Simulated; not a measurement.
System: HfPbO₃, space group Pm-3m (No. 221).

Structure:
```xyz
5
Lattice="4.1320 0.0000 0.0000 0.0000 4.1320 0.0000 0.0000 0.0000 4.1320" Properties=species:S:1:pos:R:3 pbc="T T T"
Hf    2.0660    2.0660    2.0660
Pb    0.0000    0.0000    0.0000
O     0.0000    2.0660    2.0660
O     2.0660    0.0000    2.0660
O     2.0660    2.0660    0.0000
```

Calculation: Born effective charges by linear response at the zone centre, in units of the proton charge, Cartesian axes of the given cell; DFT, r2SCAN, plane waves, PAW. Level: r2SCAN, no spin polarisation.

periodic directions 3; potentials PAW; wave cutoff 500 eV; k mesh 6×6×6.

Describe the result: the mean Born effective charge of each atom. The cases: Hf; Pb; O 1; O 2; O 3.

The largest in size is that of Hf, 5.65 e, and the charges add up to 0.00 e. O 1, O 2 and O 3 are equally anisotropic; for O 1: its diagonal components run from −4.55 to −2.49 e. The Born charge xx, in e, is 5.646 for Hf, 3.888 for Pb, −4.549 for O 1, −2.492 for O 2 and −2.492 for O 3. The Born charge zz, in e, is 5.646 for Hf, 3.888 for Pb, −2.492 for O 1, −2.492 for O 2 and −4.549 for O 3.

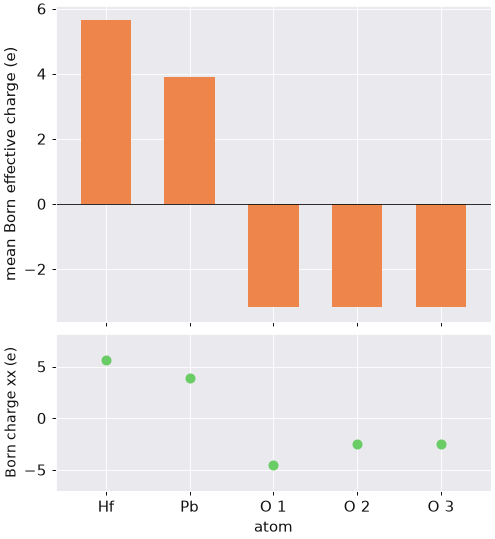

Cost: the run behind this (5 atoms in its input) took 36 s of wall time on 4 threads of Arm Neoverse V2, with a peak memory of 1.1 GiB. The command was `dft run input.yaml --threads 4 --pin off --max-ram 5529MiB --backend cpu --events-out ev --progress --plain --runs-dir out`. The host was shared with other jobs. The program was a development build.
